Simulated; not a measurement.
# Ag_Si (0) in a 54-atom cell of SiC (F-43m), part 2 of 2

How does the lattice of SiC (F-43m) respond to Ag_Si at charge 0, and which states lie at the filling edge? The model is a cell of 54 host atoms with 1 Si taken out and 1 Ag put in.

Plane-wave PAW DFT, r2SCAN; relaxation and single points of a defect supercell.

So far: The structure; Relaxing the atoms, r2SCAN.

## (2) Relaxing the atoms, r2SCAN (continued)

Level of this step: plane-wave PAW DFT, r2SCAN; relaxation of all atoms of a defect supercell; PAW set soft_1.

The steps of the relaxation:

| step | energy less that of the first step (eV) | largest force component (eV/Å) |
| --- | --- | --- |
| 1 | 0.0000 | 4.1563 |
| 2 | -3.0434 | 1.8058 |
| 3 | -3.9024 | 0.2482 |
| 4 | -3.9164 | 0.1087 |
| 5 | -3.9202 | 0.0117 |
| 6 | -3.9202 | 0.0117 |
| 7 | -3.9203 | 0.0044 |
| 8 | -3.9203 | 0.0017 |

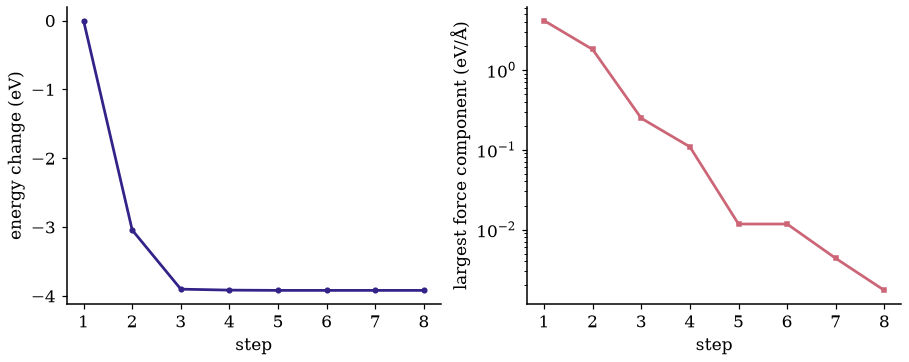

Energy and largest force along the relaxation.

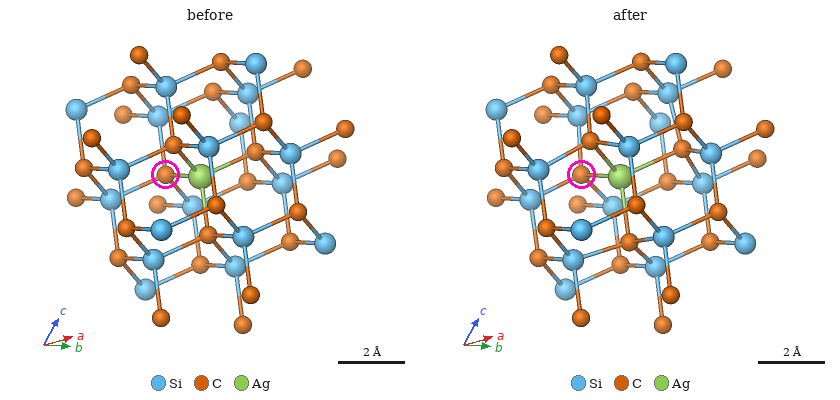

Before and after: the atoms that start within 5 Å of the centre. C18, which moves most, is ringed if it is among them.

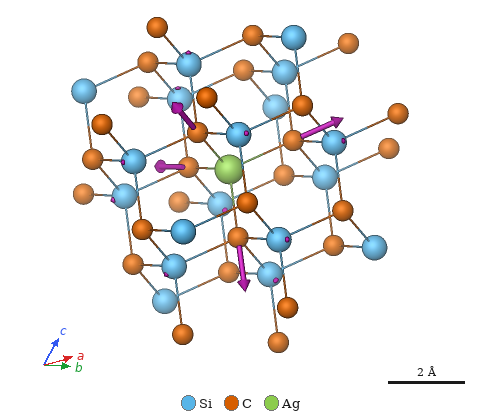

Displacements in the relaxation from the typed sites near the centre, exaggerated, the mean shift taken out; the longest in the cell stands for 0.24 Å.

The atoms that moved most (Å, from the sites as typed, ahead of the random displacement, the mean shift of all atoms taken out):

| atom | dx | dy | dz | length |
| --- | --- | --- | --- | --- |
| C18 | 0.133 | -0.140 | -0.140 | 0.238 |
| C30 | -0.132 | 0.137 | -0.138 | 0.235 |
| C34 | -0.132 | -0.138 | 0.137 | 0.235 |
| C36 | 0.129 | 0.135 | 0.135 | 0.231 |
| Si17 | -0.006 | -0.015 | -0.015 | 0.022 |
| Si21 | 0.011 | -0.010 | 0.013 | 0.020 |
| Si25 | 0.011 | 0.013 | -0.010 | 0.020 |
| Si33 | -0.011 | -0.014 | -0.005 | 0.018 |

The largest force component ends at 0.0017 eV/Å, within the tolerance of 0.02 eV/Å. The energy fell by 3.92 eV, counted from the randomly displaced start.

Neighbours of Ag35 at the end:

| atom | distance (Å) |
| --- | --- |
| C30 | 2.117 |
| C34 | 2.117 |
| C18 | 2.122 |
| C36 | 2.129 |
| Si29 | 3.088 |
| Si33 | 3.088 |
| Si51 | 3.093 |
| Si47 | 3.093 |
| Si17 | 3.093 |
| Si13 | 3.095 |
| Si5 | 3.095 |
| Si25 | 3.097 |
| Si21 | 3.097 |
| Si23 | 3.103 |
| Si31 | 3.103 |
| Si53 | 3.104 |

## (3) Levels and charges at this geometry

This run also reports how far each state near the gap is spread, and the spin density at the nuclei.

Input file q0_M1.point/input.yaml:

```yaml
crystal:
  checkpoint: "../q0_M1.relax.run"
  host: checkpoint
basis:
  ecutwfc: 500
  xc_grid: 2
hamiltonian:
  xc: r2scan
  pseudopotentials: { kind: paw, paw: { folder: soft_1 } }
kpoints:
  mp_grid: { grid: [2, 2, 2], shift: [0.5, 0.5, 0.5] }
magnetization:
  spin_polarized: true
  initial_magnetization: 1
  spin_locking: { lock_magnetization: hard }
scf:
  occupations: { method: fixed }
  max_iter: 60
output:
  forces: true
  eigenvalues: true
  charged_corrections:
    epsilon: 7.06
    static_epsilon: 10.43
    defect_position: [0.333333, 0.666667, 0.666667]
  eigenstates: { localisation: true }
  populations: true
  efg: {}
  band_densities: [{ bands: [v1, v1] }, { bands: [c1, c1] }]
  write_density: true
  write_potential: true
  volumetric_format: npy
checkpoint:
  read: "../q0_M1.relax.run"
  write: "../q0_M1.point.run"
  compress: false
  write_wavefunctions: false
  write_every: 100000
```

Run with:

```
$ dft run input.yaml --threads 4 --pin off --max-ram 7536MiB --backend cpu --events-out ev --progress --plain --runs-dir out
```

Numbers of over 12 decimals in the logs are rounded to 6 here.

The program printed:

```text
[...]
crystal.checkpoint: the structure is that of <dir>, a `relax` run, at its step 8: its result, under r2scan at a charge of 0 e; 54 atoms read, 0 with a starting moment; crystal.structure_sha256 for this input is
Ag: output.efg is read without spin–orbit coupling, which moves field gradients at and beside such atoms by some per cent and up to a factor of two; PAW files take it under magnetization.noncollinear and magnetization.spin_orbit
[...]
Crystal: 54 atoms, lattice volume = 558.142 Å³
Basis set: ecut = 500 eV, 14163 PW (Γ), exchange–correlation on 144×144×144 points (8 copies of the dense FFT grid, shifted against one another)
Bands: 170, of which v1, the nominal top of the filled ones, is band 116 counted from 1 (115 counted from 0)
Symmetry: 1 space group operations
[...]
k-points: 4 of 8 (time reversal used)
[...]
Stability of the state it starts from, as read at its close in the collinear treatment: not read, because the mixer in use, unlike msr1, does not test its closes by its own steps (another_mixer); its run was given moments
Starting moments: Σ|m| = 1 μB on 54 of 54 sites; this step starts from the density that it was given
[...]
SCF iter   1: F=—  HF=-31024.021424 eV  |F-HF|=—  |Δ(HF+E_count)|=         —  Δρ=8.64e-7 (↑8.47e-7 ↓8.64e-7)  dr2=1.04e-8  dr2_τ=6.34e-11  dr2_m=7.45e-11  M=1.000 μB ∫|m|=1.388 μB  β_m=1.20  ethr=1.43e-11  ⟨swp⟩=3.1  Hψ=3203  notcnv=0
[...]
SCF iter   2: F=-31024.021424 eV  HF=-31024.021424 eV  |F-HF|=1.87e-9  |Δ(HF+E_count)|=   1.85e-9  Δρ=6.55e-7 (↑6.47e-7 ↓6.55e-7)  dr2=6.01e-9  dr2_τ=3.39e-11  dr2_m=2.27e-11  M=1.000 μB ∫|m|=1.388 μB  ethr=4.52e-12  ⟨swp⟩=7.0  Hψ=6308  notcnv=0
SCF 1 converged in 2 iterations: F = -31024.021424 eV  dr2 = 6.01e-9
[...]
this state was not tested for a lower state beside it, because the mixer in use, unlike msr1, does not test its closes by its own steps (another_mixer; see scf.mixing.algorithm and scf.lower_state_search)
SCF converged after 2 iterations
Magnetization: 1.0000 μB (116.0000 up, 115.0000 down)
Absolute magnetization: 1.4087 μB (∫|ρ↑−ρ↓|, with the PAW one-centre terms)
[...]
Per-site moments (μB) at R_I (Å): [(-3.100439345818777e-5, 0.777983), (-0.000740648, 0.778192), (3.4937861329093915e-6, 0.777668), [... 51 left out ...]
Free energy (F): -31024.021424 eV
[...]
Internal energy: -31024.021424 eV  (E = F + TS)
E sigma→0 (E₀):  -31024.021424 eV
Fermi energy:    10.644902 (↑ 10.612764, ↓ 10.677039) eV
[...]
--- Forces (eV/Å), atoms counted from 1 ---
  atom   1  Si     0.00004504     0.00009835     0.00011909
  atom   2  C     -0.00026816     0.00012006     0.00000530
  [... 15 atoms left out ...]
  atom  18  C     -0.00048678     0.00175033    -0.00131426
  [... 4 atoms left out ...]
  atom  23  Si    -0.00044744     0.00037393    -0.00018323
  [... 6 atoms left out ...]
  atom  30  C      0.00053094    -0.00113397    -0.00090600
  [... 2 atoms left out ...]
  atom  33  Si     0.00019637     0.00010115    -0.00007483
  atom  34  C     -0.00060612     0.00134990     0.00051144
  atom  35  Ag    -0.00005520    -0.00013763     0.00037743
  atom  36  C     -0.00024223    -0.00063919     0.00052563
  [... 10 atoms left out ...]
  atom  47  Si    -0.00043986     0.00010374     0.00033077
  [... 3 atoms left out ...]
  atom  51  Si     0.00036265    -0.00094787    -0.00041862
  [... 1 atom left out ...]
  atom  53  Si    -0.00005998    -0.00022950    -0.00000047
  [... 1 atom left out ...]
  max |Σ_I F_I| component: 6.89e-3 eV/Å
--- PAW observables at the nuclei: V_zz in 10²¹ V/m², potentials from the cell's mean, atoms counted from 1 ---
  [... 34 lines on atoms farther from the defect left out ...]
  atom  18  C  V_zz =    +2.986738   η = 0.0545   by run symmetry: allowed
            electrostatic potential = -418.671388 V   contact ρ = 866.630414 e/Å³   contact ρ_s (e/Å³): all electrons -0.100422, valence -0.158525
  [... 8 lines on atoms farther from the defect left out ...]
  atom  23  Si V_zz =    -1.099835   η = 0.1117   by run symmetry: allowed
[...]
atom  30  C  V_zz =    +2.842364   η = 0.0539   by run symmetry: allowed
[...]
atom  33  Si V_zz =    -0.980338   η = 0.0718   by run symmetry: allowed
[...]
atom  34  C  V_zz =    +2.844580   η = 0.0540   by run symmetry: allowed
[...]
atom  35  Ag V_zz =    -4.683561   η = 0.4066   by run symmetry: allowed
[...]
atom  36  C  V_zz =    +2.059969   η = 0.0148   by run symmetry: allowed
[...]
atom  47  Si V_zz =    -1.174409   η = 0.4919   by run symmetry: allowed
[...]
atom  51  Si V_zz =    -1.172930   η = 0.4950   by run symmetry: allowed
[...]
atom  53  Si V_zz =    -1.146763   η = 0.2233   by run symmetry: allowed
[...]
--- Band table (eV; the first three rows and the last of 8) ---
[...]
[... further k-points left out ...]
--- Löwdin populations: 54 sites ---
  site symbol       q [e]    m [muB]
     0     Si      2.9454    -0.0001
     1      C      4.9687    -0.0011
  [... 15 atoms left out ...]
    17      C      4.9296    -0.1143
  [... 4 atoms left out ...]
    22     Si      2.9520    -0.0107
  [... 6 atoms left out ...]
    29      C      4.9309     0.1998
  [... 2 atoms left out ...]
    32     Si      2.9521    -0.0021
    33      C      4.9308     0.1996
    34     Ag     18.0178     0.0816
    35      C      4.9632     0.4168
  [... 10 atoms left out ...]
    46     Si      2.9576    -0.0073
  [... 3 atoms left out ...]
    50     Si      2.9577    -0.0073
  [... 1 atom left out ...]
    52     Si      2.9496    -0.0146
  [... 1 atom left out ...]
  spilling = 0.009862 (of n_electrons = 231.000000)
--- Band densities, each state counted as filled ---
  window                                       electrons  max residual (eV)  cut levels
  bands: [v1, v1]                    1.000000 + 1.000000             2.4e-5           0
  bands: [c1, c1]                    1.000000 + 1.000000             2.6e-5           0
```

Run time: 51 s. Hardware: 4 threads of Arm Neoverse V2, shared host; peak memory 2.8 GiB.

From eigenstates.tsv, first k-point; energies on the run's zero. The participation number counts the atoms that a state is spread over, of 54; bands count from 0.

| spin | band | energy (eV) | occupation | participation | largest share on | share |
| --- | --- | --- | --- | --- | --- | --- |
| down | 109 | 8.774 | 1.00 | 35.2 | C10 | 0.05 |
| down | 110 | 8.938 | 1.00 | 35.8 | C36 | 0.06 |
| down | 111 | 8.947 | 1.00 | 35.8 | C36 | 0.06 |
| down | 112 | 9.363 | 1.00 | 33.8 | C10 | 0.05 |
| down | 113 | 9.371 | 1.00 | 34.0 | C10 | 0.05 |
| down | 114 | 10.677 | 1.00 | 7.9 | C18 | 0.22 |
| down | 115 | 10.858 | 0.00 | 10.8 | Ag35 | 0.17 |
| down | 116 | 11.004 | 0.00 | 7.4 | C30 | 0.22 |
| down | 117 | 12.623 | 0.00 | 48.0 | Si37 | 0.03 |
| down | 118 | 12.647 | 0.00 | 47.8 | Si9 | 0.03 |
| down | 119 | 12.649 | 0.00 | 47.8 | Si9 | 0.03 |
| up | 110 | 8.909 | 1.00 | 36.3 | C36 | 0.05 |
| up | 111 | 8.912 | 1.00 | 36.4 | C54 | 0.05 |
| up | 112 | 9.342 | 1.00 | 33.4 | C10 | 0.05 |
| up | 113 | 9.349 | 1.00 | 33.7 | C10 | 0.05 |
| up | 114 | 10.081 | 1.00 | 7.3 | C36 | 0.29 |
| up | 115 | 10.613 | 1.00 | 7.8 | C30 | 0.21 |
| up | 116 | 10.851 | 0.00 | 7.1 | C18 | 0.30 |
| up | 117 | 12.588 | 0.00 | 48.4 | Si9 | 0.03 |
| up | 118 | 12.642 | 0.00 | 47.8 | Si9 | 0.03 |
| up | 119 | 12.643 | 0.00 | 47.9 | Si9 | 0.03 |
| up | 120 | 13.396 | 0.00 | 44.0 | Si11 | 0.03 |

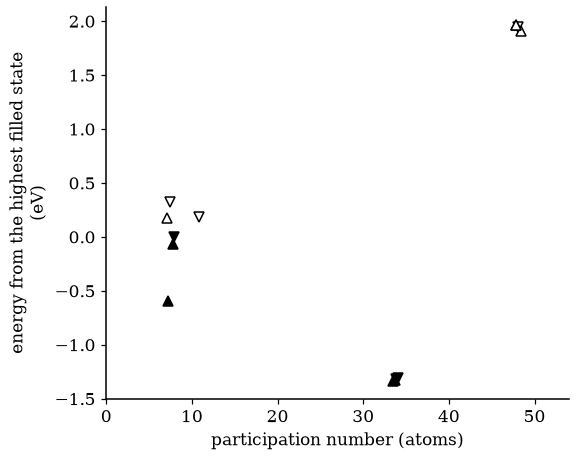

States next to the filling edge at the first k-point: energy against spread. Filled marks are occupied, open marks empty; triangles up and down are the spins.

Valence electrons by atom (Löwdin), nearest atoms first, with the excess over far atoms of the same element, which can also hold differences between inequivalent host sites (the log counts sites from 0):

| atom | distance from the centre (Å) | electrons | excess |
| --- | --- | --- | --- |
| Ag35 | 0.01 | 18.018 | - |
| C34 | 2.12 | 4.931 | -0.034 |
| C36 | 2.12 | 4.963 | -0.001 |
| C30 | 2.12 | 4.931 | -0.033 |
| C18 | 2.13 | 4.930 | -0.035 |
| Si51 | 3.09 | 2.958 | 0.013 |
| Si47 | 3.09 | 2.958 | 0.013 |
| Si53 | 3.09 | 2.950 | 0.005 |

The largest moments in the atoms' spheres: C36 0.21, C30 0.11, C34 0.11, Ag35 0.09, C18 -0.05, C32 0.04 μB.

Isotropic hyperfine couplings from the contact spin densities (Fermi contact term with core polarisation, no dipolar part), the largest:

| atom | isotope | distance from the centre (Å) | contact spin density (e/Å³) | A (MHz) |
| --- | --- | --- | --- | --- |
| C36 | 13C | 2.12 | 0.313 | 52.1 |
| Ag35 | 107Ag | 0.01 | -1.18 | 31.9 |
| C30 | 13C | 2.12 | 0.155 | 25.9 |
| C34 | 13C | 2.12 | 0.155 | 25.8 |
| C32 | 13C | 4.75 | 0.140 | 23.4 |
| C24 | 13C | 4.75 | 0.140 | 23.4 |
| Si53 | 29Si | 3.09 | -0.145 | 19.1 |
| C18 | 13C | 2.13 | -0.100 | -16.7 |
| Si31 | 29Si | 3.10 | -0.126 | 16.6 |
| Si23 | 29Si | 3.10 | -0.126 | 16.6 |

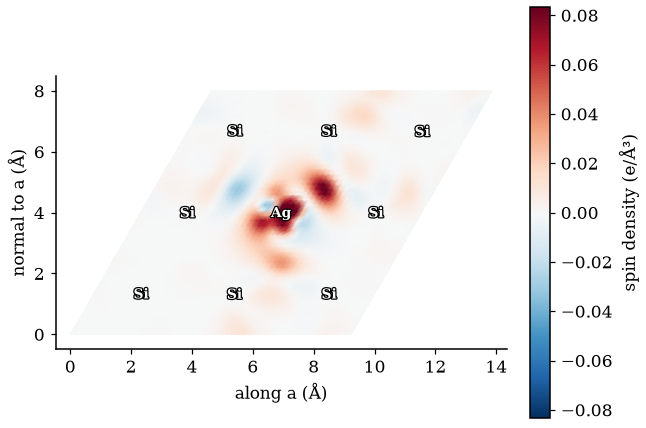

Spin density in the ac plane at fractional y = 0.667, through the centre, with atoms of Si and Ag within 0.45 Å of it.

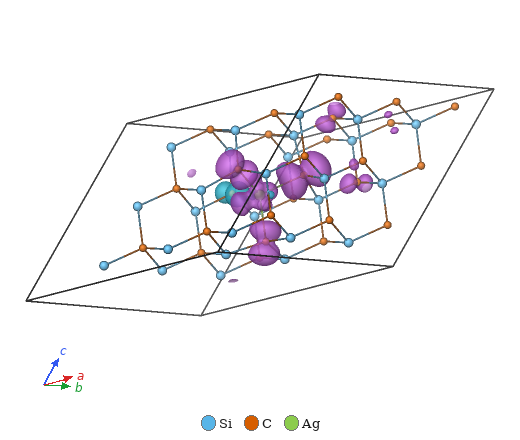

Surfaces of spin density = ±0.028 e/Å³, which hold about 50 % of the integral of its size. The two colours are the two signs.

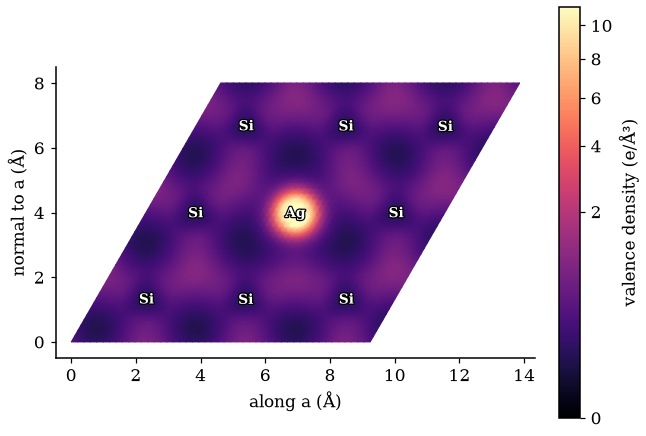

Valence density in the ac plane at fractional y = 0.667, through the centre, with atoms of Si and Ag within 0.45 Å of it. It is the smooth field of the valence electrons, not physical close to the nuclei. The colour scale is stretched toward low values.

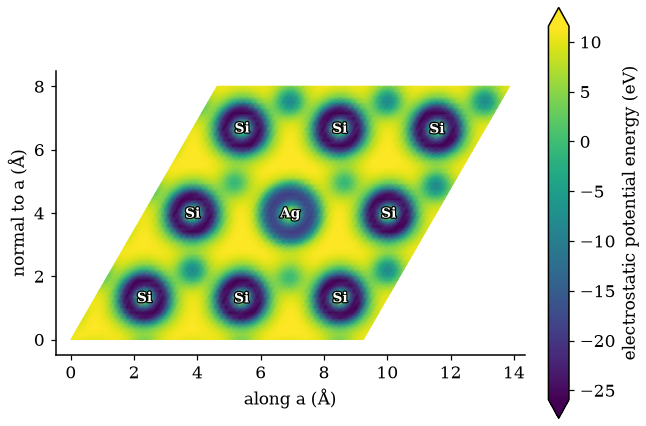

Electrostatic potential energy in the ac plane at fractional y = 0.667, through the centre, with atoms of Si and Ag within 0.45 Å of it. With pseudopotentials it is smooth inside the atoms' cores, unlike the true potential.

From the caveats of place-levels on the r2SCAN run of this state at a 2×2×2 shifted mesh, each cut to its opening words:

- charge 0 (1 μB): filled levels lie above empty ones at the fixed electron count
- charge 0 (1 μB): flagged: stability check not made

## (4) Summary of results

```json
{"charge": "0", "total moment": "1.00 μB, locked in the input", "energy gained in the first finished relaxation of this state as set up": "3.92 eV, from the randomly displaced start", "largest displacement from the ideal sites": "0.24 Å", "neighbours of Ag35": "C 2.12, C 2.12, C 2.12, C 2.13, Si 3.09, Si 3.09, Si 3.09, Si 3.09, Si 3.09, Si 3.09, Si 3.10, Si 3.10, Si 3.10, Si 3.10 Å", "move of Ag35 off its site": "0.01 Å", "states at the filling edge": "highest filled above lowest empty", "largest moment in an atom's sphere": "0.21 μB on C36"}
```

In words: At charge 0 the cell relaxes by 3.92 eV from its start (a figure that depends in part on that start) in its first finished relaxation; after the last one (r2SCAN) atoms stand up to 0.24 Å from the ideal sites. place-levels (r2SCAN) holds charge 0 at 1 μB, and puts (+1/0) at 0.58 eV and (0/−1) at 1.15 eV above the valence top, with a gap of 1.71 eV. The energy fell by 3.920 eV from the randomly displaced start; against the sites as typed, C18 ends farthest off, by 0.24 Å, once the mean shift is taken out. Under r2SCAN at a 2×2×2 shifted mesh, the highest filled level lies above the lowest empty one, over k-points or spin channels, which fixed occupations don't describe. Limits: r2SCAN makes the gap too small and tends to spread out bound carriers; spin–orbit coupling, which can matter with heavy atoms, is left out.

[Logs are printed without paths, hosts, clocks, repeated set-up lines and the standing remarks that a program may print on its own settings, such as how far it seeks lower states.]

[Hosts, paths, dates, database ids (printed as entryN), source tags and the programs' standing remarks are cut or masked in the printed files.]

[A defect's name tells the site on which it was built; relaxed atoms can leave that site.]

[For some hosts the program warned that the k-mesh of the response run may be too coarse for force constants and the static dielectric constant; such warnings are not shown here.]
